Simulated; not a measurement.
# Ge: single-point calculation

System: Ge (Fmmm, 20 atoms in the cell).
Method: DFT PBEsol, scalar-relativistic, plane waves, PAW, no spin polarisation.

The structure derives from a Materials Project entry. It belongs to a series of runs on one base structure; here: the relaxed cell repeated 5 times, on the trajectory's mesh.

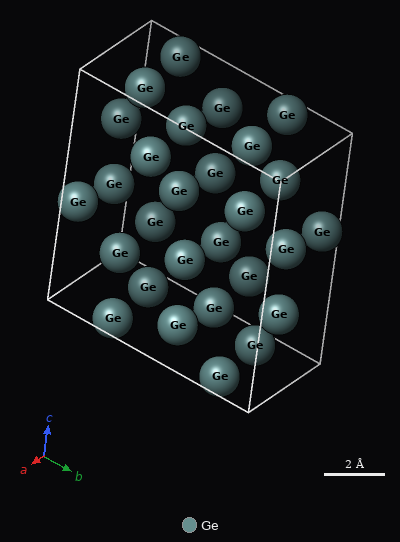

**Figure 1.** The structure as given in the input (spheres-only view of the cell of the calculation, seen slightly off an axis). An atom can appear more than once, as a periodic image.

**The input**
```yaml
crystal:
  lattice:
    - [5.224133129, -2.8511133372, -4.9366879305]
    - [-5.224133129, 2.8511133372, -4.9366879305]
    - [2.6120665645, 5.7022266745, 4.9366879305]
  atoms:
    - { symbol: Ge, position: [0.4236826831, 0.8236826831, 0.8] }
    - { symbol: Ge, position: [0.2236826831, 0.2236826831, 0.0] }
    - { symbol: Ge, position: [0.6236826831, 0.4236826831, 0.6] }
    - { symbol: Ge, position: [0.0236826831, 0.6236826831, 0.2] }
    - { symbol: Ge, position: [0.8236826831, 0.0236826831, 0.4] }
    - { symbol: Ge, position: [0.9763173169, 0.3763173169, 0.8] }
    - { symbol: Ge, position: [0.7763173169, 0.7763173169, 0.0] }
    - { symbol: Ge, position: [0.1763173169, 0.9763173169, 0.6] }
    - { symbol: Ge, position: [0.5763173169, 0.1763173169, 0.2] }
    - { symbol: Ge, position: [0.3763173169, 0.5763173169, 0.4] }
    - { symbol: Ge, position: [0.6545476534, 0.9636429601, 0.6181906134] }
    - { symbol: Ge, position: [0.4545476534, 0.3636429601, 0.8181906134] }
    - { symbol: Ge, position: [0.8545476534, 0.5636429601, 0.4181906134] }
    - { symbol: Ge, position: [0.2545476534, 0.7636429601, 0.0181906134] }
    - { symbol: Ge, position: [0.0545476534, 0.1636429601, 0.2181906134] }
    - { symbol: Ge, position: [0.7454523466, 0.2363570399, 0.9818093866] }
    - { symbol: Ge, position: [0.5454523466, 0.6363570399, 0.1818093866] }
    - { symbol: Ge, position: [0.9454523466, 0.8363570399, 0.7818093866] }
    - { symbol: Ge, position: [0.3454523466, 0.0363570399, 0.3818093866] }
    - { symbol: Ge, position: [0.1454523466, 0.4363570399, 0.5818093866] }
  symmetry: { detect: false }
basis:
  ecutwfc: 420
kpoints:
  mp_grid: { grid: [4, 4, 4], shift: [0.5, 0.5, 0.5] }
hamiltonian:
  xc: pbesol
scf:
  occupations: { method: gaussian, width: 0.1 }
output:
  forces: true
  stress: true
  eigenvalues: true
```

Launch command:
```bash
dft run input.yaml --threads 4 --pin off --max-ram 9216MiB --backend cpu --events-out ev --progress --plain --runs-dir out
```

**What the program printed**
```
Engine: dft, x86_64-unknown-linux-gnu
Pseudopotentials: kind: paw
Pseudopotential: Ge, paw, valence charge 14, recommended cutoff 420 eV (normal), Ge.paw
Functional definition: PBEsol
  exchange = pbesol_x
  correlation = pbesol_c
Crystal: 20 atoms, lattice volume = 367.650 Å³
Basis set: ecut = 420 eV, 7173 PW (Γ), exchange–correlation on 108×108×108 points (8 copies of the dense FFT grid, shifted against one another)
Bands: 168, of which v1, the nominal top of the filled ones, is band 140 counted from 1 (139 counted from 0)
Symmetry: 1 space group operations
k-points: 32 of 64 (time reversal used)
Non-local potential: Ge, projectors of the file, l = 0: 2, l = 1: 2, l = 2: 3, l = 3: 1
PAW form: soft (Blöchl's): semilocal exchange-correlation on the pseudo side does not see the compensation charge
PAW frozen core: Ge, regenerated for the run's functional, and the local potential with it (the file was generated under x = pbe(κ = 0.804, μ = 0.2195149727645171), c = pbe(β = 0.06672455060314922))
PAW one-centre angular grid: Ge, 590 points (default); XC on 64 Gauss nodes
Initial density: superposition of atomic densities (neutral atoms: chi_scale 0, normalization atom), corrected by the library's trained network
Initial wavefunctions: pseudopotential atomic-orbital guess
Functional: x = pbesol(κ = 0.804, μ = 0.12345679012345678), c = pbesol(β = 0.046)
SCF iter   1: F=—  HF=-85066.634861 eV  |F-HF|=—  |Δ(HF+E_count)|=         —  Δρ=2.16e-3  dr2=1.12e-2  ethr=1.77e-3  ⟨swp⟩=5.7  Hψ=18637  notcnv=0  defer=25
preconditioner: auto → Kerker (q_TF=auto, 2.607 Å⁻¹)  [metal: Δε(μ)=0.019 eV  Ē_g=22.245 eV  σ=0.100 eV  W_gap=0.10  n_scr=108 (ndim 8)  ℏωp=32.4 eV  f_vac=0.000  D(μ)=5.20/eV (n_scr^D=18)]
SCF iter   2: F=—  HF=-85066.620935 eV  |F-HF|=—  |Δ(HF+E_count)|=   1.39e-2  Δρ=1.11e-3  dr2=3.61e-3  ethr=4.01e-6  ⟨swp⟩=2.1  Hψ=10028  notcnv=0  defer=34
SCF iter   3: F=—  HF=-85066.620876 eV  |F-HF|=—  |Δ(HF+E_count)|=   5.95e-5  Δρ=5.84e-4  dr2=1.18e-3  ethr=1.29e-6  ⟨swp⟩=1.0  Hψ=4747  notcnv=0  defer=34
SCF iter   4: F=—  HF=-85066.620782 eV  |F-HF|=—  |Δ(HF+E_count)|=   9.32e-5  Δρ=8.48e-5  dr2=2.51e-5  ethr=4.21e-7  ⟨swp⟩=2.0  Hψ=5894  notcnv=0  defer=34
SCF iter   5: F=—  HF=-85066.620670 eV  |F-HF|=—  |Δ(HF+E_count)|=   1.13e-4  Δρ=3.44e-5  dr2=3.04e-6  ethr=8.97e-9  ⟨swp⟩=2.0  Hψ=9229  notcnv=0  defer=34
SCF iter   6: F=—  HF=-85066.620666 eV  |F-HF|=—  |Δ(HF+E_count)|=   4.05e-6  Δρ=1.05e-5  dr2=2.85e-7  ethr=1.09e-9  ⟨swp⟩=2.0  Hψ=9234  notcnv=0  defer=34
SCF iter   7: F=-85066.620666 eV  HF=-85066.620666 eV  |F-HF|=3.11e-9  |Δ(HF+E_count)|=   2.76e-8  Δρ=2.93e-6  dr2=2.35e-8  ethr=3.57e-11  ⟨swp⟩=7.9  Hψ=20651  notcnv=0
SCF 1 converged in 7 iterations: F = -85066.620666 eV  dr2 = 2.35e-8
  greatest PAW one-centre occupation: 0.998 electrons in one spin orbital (limit 2), on the Ge atom at site 1 (counted from 0), in its partial waves of l = 2
SCF converged after 7 iterations
Free energy (F): -85066.620666 eV
Harris-Foulkes:  -85066.620666 eV  (|F-HF|=3.11e-9)
Internal energy: -85066.594532 eV  (E = F + TS)
E sigma→0 (E₀):  -85066.607599 eV
Entropy (-TS):   -0.026134 eV (-1.307 meV/atom)
Fermi energy:    11.166250 eV
--- Per-component energies (eV) ---
  E_band       = -2223.854976
  E_kinetic    = 2224.281655
  E_local      = -42811.059045  (includes V_loc(G=0)·N_el)
  E_nonlocal   = 8362.874653
  E_hartree    = 18744.588427
  E_xc         = -1505.921543
  E_vxc        = -1301.879550  (∫ρ·V_xc dr)
  E_paw        = -39540.181663  (= ΣΔE_a)
  E_vpaw       = -6187.273324  (= ΣTr[D̂ρ^β])
  E_aug_tail   = 0.006138  (compensation charges beyond the density's cutoff)
  E_ewald      = -30559.541879
  E_core_change = 18.358725  (= ΣΔE_core)
  E_smearing   = -0.026134  (= −TS)
  E_closure    = 0.000000  (closes the sum)
  Σ components = -85066.620666   (vs F -85066.620666, Δ=0.00e0)
--- Forces (eV/Å), atoms counted from 1 ---
  atom   1  Ge    -0.00000005    -0.00000002    -0.01939408
  atom   2  Ge     0.00000000     0.00000001    -0.01939422
  atom   3  Ge    -0.00000003     0.00000002    -0.01939413
  atom   4  Ge     0.00000001     0.00000000    -0.01939406
  atom   5  Ge     0.00000002    -0.00000003    -0.01939414
  atom   6  Ge    -0.00000003     0.00000000     0.01939405
  atom   7  Ge     0.00000001     0.00000001     0.01939420
  atom   8  Ge    -0.00000001     0.00000002     0.01939410
  atom   9  Ge     0.00000002     0.00000002     0.01939405
  atom  10  Ge     0.00000000    -0.00000002     0.01939410
  atom  11  Ge    -0.06585302     0.01021602     0.00000003
  atom  12  Ge    -0.06585301     0.01021607     0.00000002
  atom  13  Ge    -0.06585299     0.01021594     0.00000002
  atom  14  Ge    -0.06585297     0.01021595     0.00000001
  atom  15  Ge    -0.06585298     0.01021612     0.00000002
  atom  16  Ge     0.06585296    -0.01021592    -0.00000000
  atom  17  Ge     0.06585300    -0.01021609     0.00000001
  atom  18  Ge     0.06585301    -0.01021612     0.00000001
  atom  19  Ge     0.06585299    -0.01021603     0.00000001
  atom  20  Ge     0.06585300    -0.01021597     0.00000000
  max |Σ_I F_I| component: 6.99e-8 eV/Å
--- Stress (GPa, compression-positive) ---
       -1.185397      -0.324009       0.000000
       -0.324009       0.763491       0.000000
        0.000000       0.000000       0.157434
  P = ⅓ Tr σ = -0.0882 GPa (-0.882 kbar)
--- Band table (eV; the first three rows and the last of 32) ---
  k-point 0: bands = ["-13.5686", "-13.5505", "-13.5368", "-13.5318", "-13.5184", "-13.5176", "-13.5123", "-13.5021", "-13.5020", "-13.4977", "-13.4950", "-13.4917", "-13.4901", "-13.4884", "-13.4858", "-13.4833", "-13.4827", "-13.4816", "-13.4811", "-13.4806", "-13.4784", "-13.4763", "-13.4742", "-13.4733", "-13.4608", "-13.4596", "-13.4591", "-13.4575", "-13.4525", "-13.4513", "-13.4464", "-13.4454", "-13.4425", "-13.4403", "-13.4399", "-13.4378", "-13.4364", "-13.4253", "-13.4236", "-13.4227",
      "-13.4223", "-13.4201", "-13.4182", "-13.4171", "-13.4154", "-13.4127", "-13.4103", "-13.4023", "-13.4009", "-13.4000", "-13.3988", "-13.3978", "-13.3959", "-13.3947", "-13.3928", "-13.3920", "-13.3891", "-13.3886", "-13.3881", "-13.3838", "-13.3814", "-13.3790", "-13.3779", "-13.3769", "-13.3747", "-13.3732", "-13.3693", "-13.3684", "-13.3679", "-13.3607", "-13.3605", "-13.3548", "-13.3536", "-13.3523", "-13.3519", "-13.3479", "-13.3477", "-13.3452", "-13.3422", "-13.3408",
      "-13.3408", "-13.3395", "-13.3390", "-13.3363", "-13.3344", "-13.3333", "-13.3317", "-13.3294", "-13.3261", "-13.3200", "-13.3174", "-13.3113", "-13.3111", "-13.3078", "-13.2994", "-13.2924", "-13.2768", "-13.2735", "-13.2558", "-13.2315", "-1.8929", "-0.1808", "-0.0605", "-0.0191", "1.3238", "1.4572", "1.4951", "1.8718", "1.9671", "2.0431", "2.4297", "2.7458", "3.2272", "3.5626", "3.5880", "4.2300", "5.1584", "5.7716", "5.8299", "6.1662",
      "6.3123", "6.5097", "7.1173", "7.5730", "7.6163", "8.5848", "8.8072", "8.8485", "8.9470", "9.2671", "9.3098", "9.4024", "9.4285", "9.4793", "10.0056", "10.1871", "10.2894", "10.4171", "10.5503", "10.7228", "11.0161", "11.3478", "12.1665", "12.1721", "12.4123", "12.6150", "12.6295", "12.8006", "12.9965", "13.1792", "13.2935", "13.3188", "14.2368", "14.3072", "14.7376", "14.8701", "15.0156", "15.0779", "15.0883", "15.5758",
      "15.6451", "15.7136", "15.8865", "16.0524", "16.0736", "16.0796", "16.4510", "16.7175"]
  k-point 1: bands = ["-13.5531", "-13.5426", "-13.5426", "-13.5385", "-13.5113", "-13.5113", "-13.5110", "-13.5110", "-13.5022", "-13.5012", "-13.5012", "-13.4982", "-13.4982", "-13.4951", "-13.4951", "-13.4919", "-13.4919", "-13.4807", "-13.4735", "-13.4735", "-13.4725", "-13.4643", "-13.4643", "-13.4634", "-13.4634", "-13.4628", "-13.4628", "-13.4562", "-13.4562", "-13.4543", "-13.4448", "-13.4448", "-13.4429", "-13.4429", "-13.4390", "-13.4338", "-13.4338", "-13.4326", "-13.4282", "-13.4282",
      "-13.4195", "-13.4169", "-13.4169", "-13.4165", "-13.4165", "-13.4134", "-13.4134", "-13.4093", "-13.4093", "-13.4016", "-13.4016", "-13.3963", "-13.3963", "-13.3958", "-13.3922", "-13.3922", "-13.3893", "-13.3893", "-13.3836", "-13.3828", "-13.3765", "-13.3765", "-13.3753", "-13.3698", "-13.3698", "-13.3698", "-13.3698", "-13.3674", "-13.3629", "-13.3629", "-13.3594", "-13.3594", "-13.3563", "-13.3563", "-13.3502", "-13.3481", "-13.3461", "-13.3461", "-13.3401", "-13.3401",
      "-13.3398", "-13.3398", "-13.3388", "-13.3388", "-13.3353", "-13.3353", "-13.3296", "-13.3296", "-13.3293", "-13.3180", "-13.3159", "-13.3159", "-13.3108", "-13.2897", "-13.2897", "-13.2868", "-13.2868", "-13.2603", "-13.2603", "-13.2539", "-1.1879", "-1.1879", "-0.3522", "-0.3522", "1.1668", "1.1668", "2.0932", "2.6308", "2.6308", "2.6784", "2.7732", "2.9934", "2.9934", "3.4754", "3.4754", "5.0512", "5.0512", "5.1123", "5.2053", "5.5217",
      "5.5217", "5.8597", "7.0342", "7.0713", "7.0713", "8.2403", "8.2403", "8.8277", "8.8277", "8.9837", "9.8667", "9.8667", "10.0027", "10.4209", "10.4209", "10.4887", "10.4887", "10.8379", "10.8379", "11.1813", "11.1813", "11.5621", "11.5621", "12.5717", "12.5717", "12.8370", "12.8370", "13.1383", "13.1383", "14.3307", "14.3683", "14.3683", "14.4453", "14.4453", "14.4573", "14.6403", "14.7244", "14.7244", "14.8877", "14.8877",
      "14.9416", "14.9416", "15.3264", "15.3264", "15.3813", "15.3813", "16.7792", "16.7792"]
  k-point 2: bands = ["-13.5686", "-13.5505", "-13.5368", "-13.5318", "-13.5184", "-13.5176", "-13.5123", "-13.5021", "-13.5020", "-13.4977", "-13.4950", "-13.4917", "-13.4901", "-13.4884", "-13.4858", "-13.4833", "-13.4827", "-13.4816", "-13.4811", "-13.4806", "-13.4784", "-13.4763", "-13.4742", "-13.4733", "-13.4608", "-13.4596", "-13.4591", "-13.4575", "-13.4525", "-13.4513", "-13.4464", "-13.4454", "-13.4425", "-13.4403", "-13.4399", "-13.4378", "-13.4364", "-13.4253", "-13.4236", "-13.4227",
      "-13.4223", "-13.4201", "-13.4182", "-13.4171", "-13.4154", "-13.4127", "-13.4103", "-13.4023", "-13.4009", "-13.4000", "-13.3988", "-13.3978", "-13.3959", "-13.3947", "-13.3928", "-13.3920", "-13.3891", "-13.3886", "-13.3881", "-13.3838", "-13.3814", "-13.3790", "-13.3779", "-13.3769", "-13.3747", "-13.3732", "-13.3693", "-13.3684", "-13.3679", "-13.3607", "-13.3605", "-13.3548", "-13.3536", "-13.3523", "-13.3519", "-13.3479", "-13.3477", "-13.3452", "-13.3422", "-13.3408",
      "-13.3408", "-13.3395", "-13.3390", "-13.3363", "-13.3344", "-13.3333", "-13.3317", "-13.3294", "-13.3261", "-13.3200", "-13.3174", "-13.3113", "-13.3111", "-13.3078", "-13.2994", "-13.2924", "-13.2768", "-13.2735", "-13.2558", "-13.2315", "-1.8929", "-0.1808", "-0.0605", "-0.0191", "1.3238", "1.4572", "1.4951", "1.8718", "1.9671", "2.0431", "2.4297", "2.7458", "3.2272", "3.5626", "3.5880", "4.2300", "5.1584", "5.7716", "5.8299", "6.1662",
      "6.3123", "6.5097", "7.1173", "7.5730", "7.6163", "8.5848", "8.8072", "8.8485", "8.9470", "9.2671", "9.3098", "9.4024", "9.4285", "9.4793", "10.0056", "10.1871", "10.2894", "10.4171", "10.5503", "10.7228", "11.0161", "11.3478", "12.1665", "12.1721", "12.4123", "12.6150", "12.6295", "12.8006", "12.9965", "13.1792", "13.2935", "13.3188", "14.2368", "14.3072", "14.7376", "14.8701", "15.0156", "15.0779", "15.0883", "15.5758",
      "15.6451", "15.7136", "15.8865", "16.0524", "16.0736", "16.0796", "16.4510", "16.7175"]
  k-point 31: bands = ["-13.5597", "-13.5517", "-13.5390", "-13.5217", "-13.5209", "-13.5173", "-13.5048", "-13.5033", "-13.5018", "-13.5011", "-13.4997", "-13.4949", "-13.4941", "-13.4913", "-13.4899", "-13.4898", "-13.4881", "-13.4819", "-13.4800", "-13.4789", "-13.4788", "-13.4769", "-13.4733", "-13.4689", "-13.4645", "-13.4618", "-13.4599", "-13.4586", "-13.4502", "-13.4494", "-13.4472", "-13.4444", "-13.4442", "-13.4403", "-13.4393", "-13.4384", "-13.4380", "-13.4369", "-13.4287", "-13.4219",
      "-13.4213", "-13.4166", "-13.4157", "-13.4150", "-13.4100", "-13.4098", "-13.4067", "-13.4061", "-13.4057", "-13.4024", "-13.4024", "-13.4003", "-13.3991", "-13.3923", "-13.3910", "-13.3909", "-13.3897", "-13.3896", "-13.3862", "-13.3807", "-13.3796", "-13.3789", "-13.3742", "-13.3739", "-13.3706", "-13.3696", "-13.3671", "-13.3657", "-13.3640", "-13.3603", "-13.3600", "-13.3597", "-13.3569", "-13.3519", "-13.3512", "-13.3475", "-13.3441", "-13.3413", "-13.3408", "-13.3397",
      "-13.3394", "-13.3358", "-13.3356", "-13.3343", "-13.3326", "-13.3323", "-13.3240", "-13.3234", "-13.3230", "-13.3229", "-13.3165", "-13.3163", "-13.3149", "-13.3089", "-13.3061", "-13.2944", "-13.2938", "-13.2788", "-13.2432", "-13.2399", "-1.8692", "-0.2531", "-0.1267", "0.1769", "1.2399", "1.3842", "1.6482", "1.6740", "1.9191", "1.9711", "2.4657", "2.9874", "3.1549", "3.2076", "3.4888", "4.5899", "5.1932", "5.7078", "6.0359", "6.2998",
      "6.9545", "7.0517", "7.3641", "7.5996", "7.6624", "8.3612", "8.4260", "8.4479", "8.5025", "8.9570", "9.0365", "9.2151", "9.2313", "9.6527", "9.7026", "10.2684", "10.3914", "10.6853", "10.7406", "10.7532", "10.8572", "11.1189", "11.1564", "11.5417", "12.0884", "12.7609", "12.8285", "13.1167", "13.1373", "13.2307", "13.5988", "13.8143", "14.2844", "14.3529", "14.7446", "14.8823", "15.3207", "15.3482", "15.3965", "15.4857",
      "15.7753", "15.8388", "15.9015", "16.1475", "16.3524", "16.5258", "16.7493", "16.7835"]
```

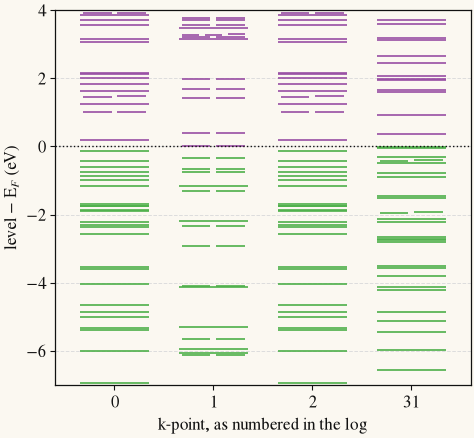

**Figure 2.** Kohn–Sham levels near the Fermi level (dotted) at the few k-points that the log prints; levels within 0.02 eV of each other stand side by side. The system is metallic on the full mesh.

**Key numbers**

- outcome: converged
- space group (tolerance 0.01 Å): Fmmm (69)
- electrons treated: 280
- free energy: −85066.6207 eV
- Fermi energy: 11.166 eV
- gap on the k-point mesh: none (metallic)
- pressure: −0.09 GPa
- largest force (length of the vector): 0.067 eV/Å
- hardware: 4 threads of Intel Xeon @ 2.50GHz (Skylake/Cascade Lake), 189 GiB of memory available, shared host
- wall time: 86 s (CPU time 5.5 min)
- peak memory: 2.2 GiB
